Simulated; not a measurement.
# C4HF7O: one molecule under many settings

Aim: run C4HF7O under a spread of inputs, and see what each costs and gives.

Program: an electronic-structure code, Gaussian basis. Level of theory: the settings change from run to run. These are calculated values, not measurements.

**1. The relaxed structure**

An earlier PBE0-D4 in a triple-zeta def2 set relaxation fixed the geometry.

SMILES `FC1OC(F)(F)C(F)(F)C1(F)F`, 13 atoms, charge 0, spin multiplicity 1.

Atoms are counted from 1 here; the program's logs count them from 0.

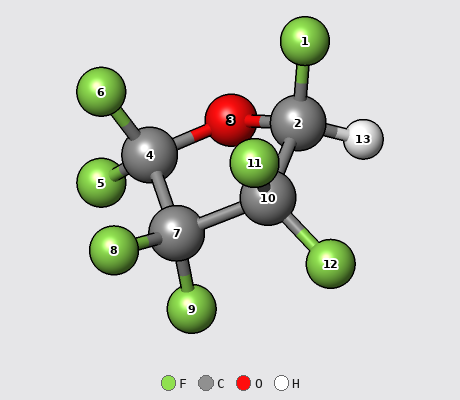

The structure; fluorine green, carbon grey, oxygen red, hydrogen white; atoms are numbered from 1 in the order of the file.

**2. LC-wPBE/6-31G**

Input file in.yaml:

```yaml
crystal:
  periodic: [false, false, false]
  atoms:
    - {symbol: F, position_ang: [-0.166235, -0.349537, -2.301075]}
    - {symbol: C, position_ang: [-0.705029, 0.133477, -1.162159]}
    - {symbol: O, position_ang: [-0.004563, 1.261536, -0.733350]}
    - {symbol: C, position_ang: [0.918969, 0.943998, 0.234678]}
    - {symbol: F, position_ang: [1.176827, 2.028673, 0.944734]}
    - {symbol: F, position_ang: [2.064272, 0.509527, -0.305348]}
    - {symbol: C, position_ang: [0.258393, -0.187041, 1.058044]}
    - {symbol: F, position_ang: [1.135473, -0.985617, 1.655954]}
    - {symbol: F, position_ang: [-0.543984, 0.359841, 1.978097]}
    - {symbol: C, position_ang: [-0.592500, -0.912731, -0.020376]}
    - {symbol: F, position_ang: [0.024445, -2.020789, -0.427211]}
    - {symbol: F, position_ang: [-1.805880, -1.236722, 0.444783]}
    - {symbol: H, position_ang: [-1.739786, 0.420684, -1.352170]}
basis:
  gaussian: {orbitals: 6-31G}
hamiltonian: {xc: {name: LC-wPBE}}
output: {forces: true}
```

Launch:

```sh
$ dft run in.yaml --threads 4 --pin off --events-out ev --progress --plain --max-ram 46080MiB --backend cpu
```

What it wrote (excerpt; [...] marks lines left out):

```text
Functional definition: LC-wPBE
  name "LC-wPBE"
  cite "Vydrov & Scuseria, J. Chem. Phys. 125, 234109 (2006) doi:10.1063/1.2409292"
  cite "Heyd & Scuseria, J. Chem. Phys. 120, 7274 (2004) doi:10.1063/1.1668634"
  cite "Ernzerhof & Perdew, J. Chem. Phys. 109, 3313 (1998) doi:10.1063/1.476928"
  cite "Perdew, Burke & Ernzerhof, Phys. Rev. Lett. 77, 3865 (1996) doi:10.1103/PhysRevLett.77.3865"
  parent pbe
[...]
1468 factors; their error is unknown
514 factors; integrals over basis functions are off by at most 8.1e-6 eV
[...]
mean field -25206.91055733 eV, -926.3368771243 hartree, gradient 3.8e-5 eV, S^2 0.000000; 0 other end points of the search recorded, 0 dependent functions left out
[...]
reference -25206.91055734 eV, -926.3368771244 hartree; 48, 48 occupied and 62, 62 virtual orbitals, 1468 factors
Total energy: -25206.91055734 eV, -926.3368771244 hartree
Atom 0 at    -0.166235    -0.349537    -2.301075 Å, force     0.774984    -0.794099    -1.508725 eV/Å
Atom 1 at    -0.705029     0.133477    -1.162159 Å, force    -1.648697    -0.141545     0.868258 eV/Å
Atom 2 at    -0.004563     1.261536    -0.733350 Å, force    -0.267358     0.703478    -0.253809 eV/Å
Atom 3 at     0.918969     0.943998     0.234678 Å, force    -1.111940    -0.960192     0.641199 eV/Å
Atom 4 at     1.176827     2.028673     0.944734 Å, force     0.334922     1.735854     1.277591 eV/Å
Atom 5 at     2.064272     0.509527    -0.305348 Å, force     1.695110    -0.848948    -0.812517 eV/Å
Atom 6 at     0.258393    -0.187041     1.058044 Å, force    -0.212943     0.387249    -2.428800 eV/Å
Atom 7 at     1.135473    -0.985617     1.655954 Å, force     1.439441    -1.268221     0.760889 eV/Å
Atom 8 at    -0.543984     0.359841     1.978097 Å, force    -1.289668     0.893825     1.279364 eV/Å
Atom 9 at    -0.592500    -0.912731    -0.020376 Å, force     0.883352     2.294043     0.030930 eV/Å
Atom 10 at     0.024445    -2.020789    -0.427211 Å, force     1.111258    -1.661327    -0.684071 eV/Å
Atom 11 at    -1.805880    -1.236722     0.444783 Å, force    -1.792568    -0.309104     0.711485 eV/Å
Atom 12 at    -1.739786     0.420684    -1.352170 Å, force     0.084106    -0.031014     0.118207 eV/Å
Dipole moment:    -0.358435     0.020243    -0.051606 e Å
```

Wall time 3.3 s (4 threads of AMD EPYC 7R13, shared host); peak memory 0.3 GiB.

Largest force 2.469 eV/Å, dipole 1.74 D.

**3. revPBE0/def2-TZVP**

This run has D3(BJ) with three-body dispersion.

in.yaml: that of step 2 with these lines changed.

```diff
@@ -17,4 +17,4 @@
 basis:
-  gaussian: {orbitals: 6-31G}
-hamiltonian: {xc: {name: LC-wPBE}}
+  gaussian: {orbitals: def2-TZVP}
+hamiltonian: {xc: {name: revPBE0}, dispersion: d3bjatm}
 output: {forces: true}
```

Launch:

```sh
$ dft run in.yaml --threads 4 --pin off --events-out ev --progress --plain --max-ram 46080MiB --backend cuda --devices 0, --max-vram 37GiB
```

What it wrote (excerpt; [...] marks lines left out):

```text
Functional definition: revPBE0
  name "revPBE0"
  cite "Zhang & Yang, Phys. Rev. Lett. 80, 890 (1998) doi:10.1103/PhysRevLett.80.890"
  cite "Adamo & Barone, J. Chem. Phys. 110, 6158 (1999) doi:10.1063/1.478522"
  cite "Perdew, Burke & Ernzerhof, Phys. Rev. Lett. 77, 3865 (1996) doi:10.1103/PhysRevLett.77.3865"
[...]
2007 factors; their error is unknown
[...]
mean field -25227.20615801 eV, -927.0827266924 hartree, gradient 3.3e-5 eV, S^2 0.000000; 0 other end points of the search recorded, 0 dependent functions left out
[...]
reference -25227.20618343 eV, -927.0827276264 hartree; 48, 48 occupied and 330, 330 virtual orbitals, 2007 factors
Total energy: -25227.87843894 eV, -927.1074325607 hartree
Atom 0 at    -0.166235    -0.349537    -2.301075 Å, force     0.052388    -0.046405    -0.171201 eV/Å
[...]
Atom 3 at     0.918969     0.943998     0.234678 Å, force    -0.041556    -0.058380     0.003634 eV/Å
Atom 4 at     1.176827     2.028673     0.944734 Å, force     0.046806     0.173885     0.108228 eV/Å
Atom 5 at     2.064272     0.509527    -0.305348 Å, force     0.170602    -0.056903    -0.088288 eV/Å
Atom 6 at     0.258393    -0.187041     1.058044 Å, force    -0.008593     0.010111    -0.052589 eV/Å
Atom 7 at     1.135473    -0.985617     1.655954 Å, force     0.128775    -0.115097     0.105282 eV/Å
Atom 8 at    -0.543984     0.359841     1.978097 Å, force    -0.114936     0.079876     0.140320 eV/Å
Atom 9 at    -0.592500    -0.912731    -0.020376 Å, force     0.018188     0.049130     0.000780 eV/Å
Atom 10 at     0.024445    -2.020789    -0.427211 Å, force     0.082511    -0.169988    -0.056989 eV/Å
Atom 11 at    -1.805880    -1.236722     0.444783 Å, force    -0.180897    -0.056521     0.058013 eV/Å
Atom 12 at    -1.739786     0.420684    -1.352170 Å, force     0.007565     0.002294     0.005322 eV/Å
Dipole moment:    -0.301763     0.067828    -0.062290 e Å
```

Wall time 3.1 s (1 × H100 (card shared with other runs) with 4 threads of AMD EPYC 7R13, shared host); peak host memory 1 GiB.

Largest force 0.210 eV/Å, dipole 1.52 D.

**4. CCSD/cc-pVTZ**

Set apart from the defaults: finite nuclei.

in.yaml: that of step 3 with these lines changed.

```diff
@@ -17,4 +17,4 @@
 basis:
-  gaussian: {orbitals: def2-TZVP}
-hamiltonian: {xc: {name: revPBE0}, dispersion: d3bjatm}
-output: {forces: true}
+  gaussian: {orbitals: cc-pVTZ, nuclear_model: gaussian}
+hamiltonian: {xc: {name: HF}}
+correlation: {method: ccsd}
```

Same command.

What it wrote (excerpt; [...] marks lines left out):

```text
Functional definition: HF
  name "HF"
  cite "Fock, Z. Phys. 61, 126 (1930) doi:10.1007/BF01340294"
  parent pbe
[...]
2358 factors; integrals over basis functions are off by at most 9.6e-4 eV
[...]
mean field -25125.04479056 eV, -923.3283656862 hartree, gradient 3.0e-6 eV, S^2 0.000000; 0 other end points of the search recorded, 0 dependent functions left out
12 core orbitals not correlated: weight in the atoms' cores, before any rotation towards them, 1.000 or more for the frozen orbitals, at most 0.000 for the correlated occupied ones
reference -25125.04479056 eV, -923.3283656862 hartree; 36, 36 occupied and 326, 326 virtual orbitals, 2358 factors
second order -70.44805137 eV of doubles, -0.00000000 eV of singles
cycle   1  -68.94640662 eV  change     1.5e0 eV  update   1.6e-1
[...]
cycle   9  -70.63133954 eV  change   -4.4e-5 eV  update   3.0e-5
Total energy: -25195.67613011 eV, -925.9240195388 hartree
```

It took 8 s on 1 × H100 (card shared with other runs) with 4 threads of AMD EPYC 7R13, shared host; peak host memory 1.7 GiB.

T1 0.012.

**5. B2PLYP/STO-3G**

in.yaml: that of step 4 with these lines changed.

```diff
@@ -17,4 +17,3 @@
 basis:
-  gaussian: {orbitals: cc-pVTZ, nuclear_model: gaussian}
-hamiltonian: {xc: {name: HF}}
-correlation: {method: ccsd}
+  gaussian: {orbitals: STO-3G}
+hamiltonian: {xc: {name: B2PLYP}}
```

Launch:

```sh
$ dft run in.yaml --threads 4 --pin off --events-out ev --progress --plain --max-ram 46080MiB --backend cpu
```

What it wrote (excerpt; [...] marks lines left out):

```text
Functional definition: B2PLYP
  name "B2PLYP"
  cite "Grimme, J. Chem. Phys. 124, 034108 (2006) doi:10.1063/1.2148954"
  cite "Becke, Phys. Rev. A 38, 3098 (1988) doi:10.1103/PhysRevA.38.3098"
  cite "Lee, Yang & Parr, Phys. Rev. B 37, 785 (1988) doi:10.1103/PhysRevB.37.785"
[...]
917 factors; integrals over basis functions are off by at most 3.9e-5 eV
[...]
mean field -24838.96253360 eV, -912.8150366563 hartree, gradient 2.6e-6 eV, S^2 0.000000; 0 other end points of the search recorded, 0 dependent functions left out
12 core orbitals not correlated: weight in the atoms' cores, before any rotation towards them, 1.000 or more for the frozen orbitals, at most 0.000 for the correlated occupied ones
reference -24838.96262637 eV, -912.8150400655 hartree; 36, 36 occupied and 13, 13 virtual orbitals, 917 factors
second order -12.35488248 eV of doubles, -0.00000000 eV of singles
Total energy: -24842.29844464 eV, -912.9376291258 hartree
```

It took 2.3 s on 4 threads of AMD EPYC 7R13, shared host.

**6. PBE0-DH/6-31G**

Set apart from the defaults: unrestricted orbitals, atoms shaken by 0.03 Å, relativity set to none, high accuracy.

Input file in.yaml:

```yaml
crystal:
  periodic: [false, false, false]
  atoms:
    - {symbol: F, position_ang: [-0.134209, -0.380800, -2.342320]}
    - {symbol: C, position_ang: [-0.719255, 0.080901, -1.188974]}
    - {symbol: O, position_ang: [-0.034952, 1.248552, -0.763933]}
    - {symbol: C, position_ang: [0.912691, 0.972466, 0.243049]}
    - {symbol: F, position_ang: [1.161171, 2.057315, 0.891584]}
    - {symbol: F, position_ang: [2.026982, 0.497986, -0.293242]}
    - {symbol: C, position_ang: [0.285744, -0.176374, 1.084655]}
    - {symbol: F, position_ang: [1.090809, -0.982111, 1.699952]}
    - {symbol: F, position_ang: [-0.522839, 0.320248, 1.973662]}
    - {symbol: C, position_ang: [-0.632063, -0.923504, -0.001576]}
    - {symbol: F, position_ang: [0.067224, -2.016480, -0.440531]}
    - {symbol: F, position_ang: [-1.834813, -1.232818, 0.431432]}
    - {symbol: H, position_ang: [-1.709037, 0.431465, -1.396313]}
basis:
  gaussian: {orbitals: 6-31G}
magnetization: {spin_polarized: true, initial_magnetization: 0}
hamiltonian: {xc: {name: PBE0-DH}, pseudopotentials: {relativity: none}}
accuracy: high
output: {forces: true}
```

Same command.

What it wrote (excerpt; [...] marks lines left out):

```text
Functional definition: PBE0-DH
  name "PBE0-DH"
  cite "Brémond & Adamo, J. Chem. Phys. 135, 024106 (2011) doi:10.1063/1.3604569"
  cite "Perdew, Burke & Ernzerhof, Phys. Rev. Lett. 77, 3865 (1996) doi:10.1103/PhysRevLett.77.3865"
[...]
2731 factors; integrals over basis functions are off by at most 3.6e-9 eV
[...]
mean field -25184.81019672 eV, -925.5247038521 hartree, gradient 3.1e-8 eV, S^2 0.000000; 0 other end points of the search recorded, 0 dependent functions left out
12 core orbitals not correlated: weight in the atoms' cores, before any rotation towards them, 1.000 or more for the frozen orbitals, at most 0.000 for the correlated occupied ones
reference -25184.81019757 eV, -925.5247038833 hartree; 36, 36 occupied and 62, 62 virtual orbitals, 2731 factors
second order -44.42274872 eV of doubles, -0.00000000 eV of singles
[...]
Atom 3 at     0.912691     0.972466     0.243049 Å, force    -2.543518    -2.772008    -0.808195 eV/Å
Atom 4 at     1.161171     2.057315     0.891584 Å, force     0.581239     3.130561     2.023108 eV/Å
Atom 5 at     2.026982     0.497986    -0.293242 Å, force     2.535073    -0.915090    -1.182936 eV/Å
Atom 6 at     0.285744    -0.176374     1.084655 Å, force    -1.826945     0.285041    -4.717482 eV/Å
Atom 7 at     1.090809    -0.982111     1.699952 Å, force     3.062842    -2.340018     1.190614 eV/Å
Atom 8 at    -0.522839     0.320248     1.973662 Å, force    -2.830387     2.253213     2.918433 eV/Å
Atom 9 at    -0.632063    -0.923504    -0.001576 Å, force     3.533182     2.045060    -1.522066 eV/Å
Atom 10 at     0.067224    -2.016480    -0.440531 Å, force     0.007905    -0.846898     0.131991 eV/Å
Atom 11 at    -1.834813    -1.232818     0.431432 Å, force    -2.139529    -0.800722     1.102671 eV/Å
Atom 12 at    -1.709037     0.431465    -1.396313 Å, force    -0.640637    -0.304699    -0.162380 eV/Å
Dipole moment:    -0.364394     0.063757     0.050933 e Å
```

It took 37 s on 4 threads of AMD EPYC 7R13, shared host; peak memory 1.2 GiB.

Largest force 5.067 eV/Å, dipole 1.79 D, ⟨S²⟩ 0.000.

(Part 1 of 2 ends here.)
